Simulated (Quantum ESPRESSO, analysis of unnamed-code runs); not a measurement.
# V_C in MgB2C2 (Pnnm): configuration coordinates (+1/0) (Quantum ESPRESSO), part 2 of 2

How strongly does a change of charge (+1/0) at V_C couple to the lattice of MgB2C2 (Pnnm)? Model: a cell of 40 host atoms with 1 C taken out.

Quantum ESPRESSO 7.5; Quantum ESPRESSO plane-wave DFT, LDA, GBRV 1.5 LDA potentials; two charge states of a defect supercell and the line between their minima.

So far: The structure; Relaxation at charge +1.

## 3. Relaxation at charge 0

Level of this step: Quantum ESPRESSO plane-wave DFT, LDA, GBRV 1.5 LDA potentials; relaxation of all atoms of a defect supercell at fixed charge in a uniform background (Quantum ESPRESSO).

The state with one electron more starts from the ideal cell with other random displacements.

The input, pw.in:

```
&CONTROL
  calculation = 'relax'
  prefix = 'pwscf'
  outdir = './tmp'
  pseudo_dir = './pseudo'
  tprnfor = .true.
  disk_io = 'low'
  nstep = 90
  forc_conv_thr = 0.00047
  etot_conv_thr = 0.0001
/
&SYSTEM
  ibrav = 0
  nat = 39
  ntyp = 3
  ecutwfc = 45
  ecutrho = 360
  nbnd = 102
  occupations = 'smearing'
  smearing = 'fd'
  degauss = 0.00073499
  nosym = .true.
/
&ELECTRONS
  conv_thr = 4d-08
  electron_maxstep = 100
  mixing_beta = 0.5
/
&IONS
  ion_dynamics = 'bfgs'
/
ATOMIC_SPECIES
Mg    24.3050 mg_lda_v1.4.uspp.F.UPF
B     10.8100 b_lda_v1.4.uspp.F.UPF
C     12.0110 c_lda_v1.2.uspp.F.UPF
CELL_PARAMETERS angstrom
   4.5850604274    7.0617705672    0.0000000000
  -4.5850604274    7.0617705672    0.0000000000
   0.0000000000    0.0000000000    5.4929474845
ATOMIC_POSITIONS crystal
Mg    -0.0003710101    0.5024357898    0.2505263456
Mg     0.4995183773   -0.0007737884    0.2496761033
[... 1 atom line left out ...]
Mg     0.4974173485    0.5043809439   -0.0047681954
[... 3 atom lines left out ...]
B      0.6914339885    0.5775025085    0.2529999925
B      0.4207809254    0.8081025095   -0.0021663135
[... 13 atom lines left out ...]
Mg     0.4993453792    0.5003329374    0.5000606821
[... 4 atom lines left out ...]
B      0.4225870382    0.8096231050    0.4965958357
[... 10 atom lines left out ...]
C      0.7804065242    0.4999552523    0.5009277968
K_POINTS gamma
```

Command:

```bash
> OMP_NUM_THREADS=1 mpirun -n 4 pw.x -in pw.in > pw.out
```

Log:

```text
[shortened: banners, details of potentials and solvers, and blank lines are left out]
[banner, memory and clock lines left out]
     gamma-point specific algorithms are used
     bravais-lattice index     =            0
     lattice parameter (alat)  =      15.9109  a.u.
     unit-cell volume          =    2400.4392 (a.u.)^3
     number of atoms/cell      =           39
     number of atomic types    =            3
     number of electrons       =       188.00
     number of Kohn-Sham states=          102
     kinetic-energy cutoff     =      45.0000  Ry
     charge density cutoff     =     360.0000  Ry
     scf convergence threshold =      4.0E-08
     mixing beta               =       0.5000
     number of iterations used =            8  plain     mixing
     energy convergence thresh.=      1.0E-04
     force convergence thresh. =      4.7E-04
     Exchange-correlation= SLA  PZ   NOGX NOGC
                           (   1   1   0   0   0   0   0)
     nstep                     =           90
     crystal axes: (cart. coord. in units of alat)
               a(1) = (   0.544563   0.838720   0.000000 )
               a(2) = (  -0.544563   0.838720   0.000000 )
               a(3) = (   0.000000   0.000000   0.652392 )
     PseudoPot. # 1 for Mg read from file:
     mg_lda_v1.4.uspp.F.UPF
     Pseudo is Ultrasoft, Zval = 10.0
[...]
PseudoPot. # 2 for B  read from file:
     b_lda_v1.4.uspp.F.UPF
     Pseudo is Ultrasoft + core correction, Zval =  3.0
     PseudoPot. # 3 for C  read from file:
     c_lda_v1.2.uspp.F.UPF
     Pseudo is Ultrasoft + core correction, Zval =  4.0
[...]
Total force =     0.001816     Total SCF correction =     0.000086
[...]
number of scf cycles    =  35
     number of bfgs steps    =  34
     energy             old  =   -1275.3007924921 Ry
     energy             new  =   -1275.3008008945 Ry
     CASE: energy            _new < energy            _old
     new trust radius        =       0.0026359510 bohr
[...]
ATOMIC_POSITIONS (crystal)
Mg               0.0000865376        0.5084109368        0.2500889288
[...]
Self-consistent Calculation
     iteration #  1     ecut=    45.00 Ry     beta= 0.50
     total energy              =   -1275.30080444 Ry
     estimated scf accuracy    <       0.00000479 Ry
     iteration #  2     ecut=    45.00 Ry     beta= 0.50
[...]
total energy              =   -1275.30080523 Ry
     estimated scf accuracy    <          3.0E-09 Ry
     iteration #  7     ecut=    45.00 Ry     beta= 0.50
[...]
k = 0.0000 0.0000 0.0000 (  6117 PWs)   bands (ev):
   -66.7805 -66.6935 -66.5826 -66.5261 -66.5214 -66.5175 -66.5128 -66.4252
[...]
the Fermi energy is     8.9715 ev
!    total energy              =   -1275.30080523 Ry
     estimated scf accuracy    <          3.3E-10 Ry
[...]
convergence has been achieved in   7 iterations
     Forces acting on atoms (cartesian axes, Ry/au):
     atom    1 type  1   force =    -0.00027077    0.00022086    0.00002855
[...]
Total force =     0.001372     Total SCF correction =     0.000059
[...]
bfgs converged in  36 scf cycles and  35 bfgs steps
[...]
End of BFGS Geometry Optimization
     Final energy             =   -1275.3008052323 Ry
[...]
ATOMIC_POSITIONS (crystal)
Mg               0.0000865376        0.5084109368        0.2500889288
```

The steps of the relaxation (22 of 36):

```csv
step,energy less that of the first step (eV)
0,0.0000
2,-1.0407
3,-1.2119
5,-1.3937
7,-1.4688
8,-1.4860
10,-1.5208
12,-1.5396
13,-1.5467
15,-1.5605
17,-1.5695
18,-1.5730
20,-1.5786
22,-1.5810
23,-1.5817
25,-1.5826
27,-1.5831
28,-1.5834
30,-1.5839
32,-1.5843
33,-1.5844
35,-1.5846
```

The atoms that moved most (Å):

```csv
atom,dx,dy,dz,length
B28,-0.202,-0.150,0.216,0.331
B9,-0.201,-0.127,-0.184,0.300
C35,0.136,0.189,0.015,0.234
B27,-0.065,0.152,-0.013,0.166
Mg2,0.080,-0.145,0.002,0.165
C32,-0.139,0.061,0.025,0.154
B26,-0.152,0.000,-0.008,0.152
B25,0.116,-0.093,-0.014,0.149
```

The relaxed structure:

```xyz
39
Lattice="4.5851 7.0618 0.0000 -4.5851 7.0618 0.0000 0.0000 0.0000 5.4929" Properties=species:S:1:pos:R:3 pbc="T T T"
Mg   -2.3307    3.5909    1.3737
Mg    2.3741    3.3774    1.3739
Mg   -0.0744   -0.0327    0.0055
Mg    0.0648    7.1104    0.0109
B    -0.4405    5.0655    1.3738
B    -0.4487   12.0948    1.3738
B     0.4113    1.9029    1.3737
B     0.6060    8.9808    1.3738
B    -1.9767    8.5515   -0.1960
B     2.7120    8.6714    0.0115
B    -2.7358    5.5654   -0.0017
B     1.8505    5.4509    0.0081
C    -1.1099    1.5333    1.3737
C     1.0878    5.4864    1.3737
C     1.0684   12.6499    1.3738
C    -1.2156    5.0543    0.0006
C     3.3841    4.9799   -0.0053
C    -3.3990    8.9663    0.0014
C     1.1861    9.0577    0.0030
Mg   -2.3651    3.6122    4.1203
Mg    2.3245    3.5337    4.1204
Mg   -0.0745   -0.0330    2.7417
Mg    0.0651    7.1102    2.7369
B    -0.4592    5.1520    4.1203
B    -0.4174   12.0965    4.1204
B     0.3870    1.9113    4.1201
B     0.4718    9.1400    4.1202
B    -1.9767    8.5514    2.9433
B     2.7121    8.6713    2.7358
B    -2.7361    5.5651    2.7492
B     1.8504    5.4506    2.7394
C    -1.1345    1.6300    4.1202
C    -0.9973    8.6532    4.1201
C     1.0887    5.5846    4.1203
C     1.1083   12.7541    4.1203
C    -1.2155    5.0538    2.7471
C     3.3840    4.9795    2.7530
C    -3.3990    8.9660    2.7460
C     1.1863    9.0574    2.7446
```

Levels next to the filling edge at the end (bands from 1, the run's own zero):

```csv
spin,band,energy (eV),filled by count
both,90,6.877,yes
both,91,6.907,yes
both,92,7.371,yes
both,93,7.384,yes
both,94,8.625,yes
both,95,9.328,no
both,96,9.414,no
both,97,9.969,no
both,98,10.344,no
both,99,10.348,no
```

From the first step to the last the energy fell by 1.585 eV, and the largest move was 0.33 Å (B28).

## 4. Single points along the line

The straight line between the two minima reduces the change of structure to one coordinate; points past both ends test how harmonic the wells are.

R(λ) = R₀ + λ (R₁ − R₀), centre of mass held: λ = 0 is the minimum of charge 0, λ = 1 that of charge +1. One of the runs, charge +1 at λ = 0:

The input, pw.in:

```
&CONTROL
  calculation = 'scf'
  prefix = 'pwscf'
  outdir = './tmp'
  pseudo_dir = './pseudo'
  tprnfor = .true.
  disk_io = 'low'
/
&SYSTEM
  ibrav = 0
  nat = 39
  ntyp = 3
  ecutwfc = 45
  ecutrho = 360
  nbnd = 102
  occupations = 'smearing'
  smearing = 'fd'
  degauss = 0.00073499
  nspin = 2
  starting_magnetization(1) = 0.05
  starting_magnetization(2) = 0.1667
  starting_magnetization(3) = 0.125
  tot_magnetization = 1
  tot_charge = 1
  nosym = .true.
/
&ELECTRONS
  conv_thr = 4d-08
  electron_maxstep = 100
  mixing_beta = 0.3
  startingpot = 'file'
  startingwfc = 'file'
/
ATOMIC_SPECIES
Mg    24.3050 mg_lda_v1.4.uspp.F.UPF
B     10.8100 b_lda_v1.4.uspp.F.UPF
C     12.0110 c_lda_v1.2.uspp.F.UPF
CELL_PARAMETERS angstrom
   4.5850604274    7.0617705672    0.0000000000
  -4.5850604274    7.0617705672    0.0000000000
   0.0000000000    0.0000000000    5.4929474845
ATOMIC_POSITIONS crystal
Mg     0.0000865376    0.5084109368    0.2500889288
Mg     0.4980204651   -0.0197607189    0.2501204764
[... 1 atom line left out ...]
Mg     0.5105106526    0.4963715367    0.0019820124
[... 3 atom lines left out ...]
B      0.7019529098    0.5697940404    0.2500999488
B      0.3899173678    0.8210442062   -0.0356864117
[... 13 atom lines left out ...]
Mg     0.5105265882    0.4963313745    0.4982616835
[... 4 atom lines left out ...]
B      0.3899111500    0.8210327963    0.5358406088
[... 10 atom lines left out ...]
C      0.7706703457    0.5119323133    0.4996527714
K_POINTS gamma
```

Log:

```text
[shortened: banners, details of potentials and solvers, and blank lines are left out]
[banner, memory and clock lines left out]
     gamma-point specific algorithms are used
     bravais-lattice index     =            0
     lattice parameter (alat)  =      15.9109  a.u.
     unit-cell volume          =    2400.4392 (a.u.)^3
     number of atoms/cell      =           39
     number of atomic types    =            3
     number of electrons       =       187.00 (up:  94.00, down:  93.00)
     number of Kohn-Sham states=          102
     kinetic-energy cutoff     =      45.0000  Ry
     charge density cutoff     =     360.0000  Ry
     scf convergence threshold =      4.0E-08
     mixing beta               =       0.3000
     number of iterations used =            8  plain     mixing
     Exchange-correlation= SLA  PZ   NOGX NOGC
                           (   1   1   0   0   0   0   0)
     crystal axes: (cart. coord. in units of alat)
[...]
total energy              =   -1271.59614006 Ry
     estimated scf accuracy    <      31.97606411 Ry
     total magnetization       =     1.00 Bohr mag/cell
[...]
iteration # 15     ecut=    45.00 Ry     beta= 0.30
[...]
k = 0.0000 0.0000 0.0000 (  6117 PWs)   bands (ev):
   -66.6876 -66.6385 -66.5062 -66.4976 -66.4792 -66.4082 -66.3987 -66.3901
[...]
k = 0.0000 0.0000 0.0000 (  6117 PWs)   bands (ev):
   -66.6814 -66.6384 -66.5015 -66.4930 -66.4776 -66.4016 -66.3981 -66.3895
[...]
the spin up/dw Fermi energies are     9.0073    7.7946 ev
!    total energy              =   -1275.93374855 Ry
     estimated scf accuracy    <       0.00000002 Ry
[...]
total magnetization       =     1.00 Bohr mag/cell
     absolute magnetization    =     1.10 Bohr mag/cell
     convergence has been achieved in  15 iterations
     Forces acting on atoms (cartesian axes, Ry/au):
     atom    1 type  1   force =     0.00367027    0.00779923    0.00002691
[...]
Total force =     0.073857     Total SCF correction =     0.000339
```

Energies over each state's relaxed minimum (eV):

```csv
λ,Q (amu½ Å),charge +1,charge 0
-0.5,-0.596,0.4033,0.0467
0,0.000,0.1748,0.0000
0.33,0.393,0.0771,0.0180
0.67,0.799,0.0183,0.0717
1,1.192,0.0000,0.1526
1.5,1.788,0.0413,0.3143
```

## 5. Configuration-coordinate diagram

Each curve is fitted by a parabola E = ½ Ω² Q² through its minimum; S = relaxation energy / ħΩ.

ΔQ = 1.192 amu½ Å, ΔR = 0.309 Å, modal mass 14.9 amu.

```csv
state,ħΩ (meV),relaxation energy (eV),S,largest miss (meV)
charge +1,32.4,0.175,5.40,3.4
charge 0,29.0,0.153,5.26,11.0
```

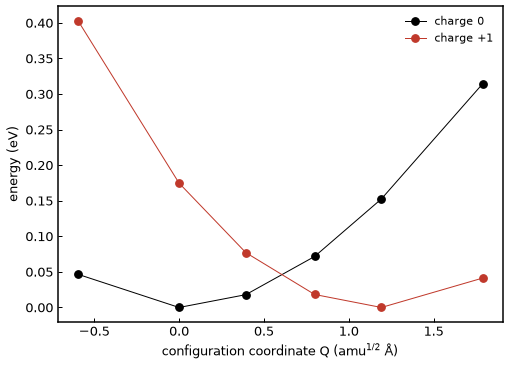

The computed points of both states, each from its own minimum.

## 6. What came out

```yaml
delta_q: 1.19 amu½ Å
relaxation_energy_of_charge_plus_1: 0.17 eV
relaxation_energy_of_charge_0: 0.15 eV
huang_rhys_factor_of_charge_0: 5.3
```

What this shows: The change of charge moves the atoms by ΔQ = 1.19 amu½ Å, and the cell's lattice takes up 0.17 eV (charge +1) and 0.15 eV (charge 0). From the minimum of charge 0 to that of charge +1 the largest moves are 0.09 to 0.12 Å, by 2 C, 1 Mg and 1 B atoms, 3.2 to 4.7 Å from the defect's centre. These are differences at fixed charge from uncorrected cell energies; ions beyond the cell can't answer, so in an ionic host they are too small. No level is placed here, since that needs the host's edges and a correction. Limits: one start from small random displacements, which can miss a deeper distorted minimum; one cell of 39 atoms at the zone centre, images 5.5 Å apart; that one point can miss the host's band edges, so a level near an edge may be bound by the sampling alone; LDA makes the gap too small and tends to spread out bound carriers.

[Logs are printed without paths, hosts, clocks, repeated set-up lines and the standing remarks that a program may print on its own settings, such as how far it seeks lower states.]

[Hosts, paths, dates, database ids (printed as entryN), source tags and the programs' standing remarks are cut or masked in the printed files.]
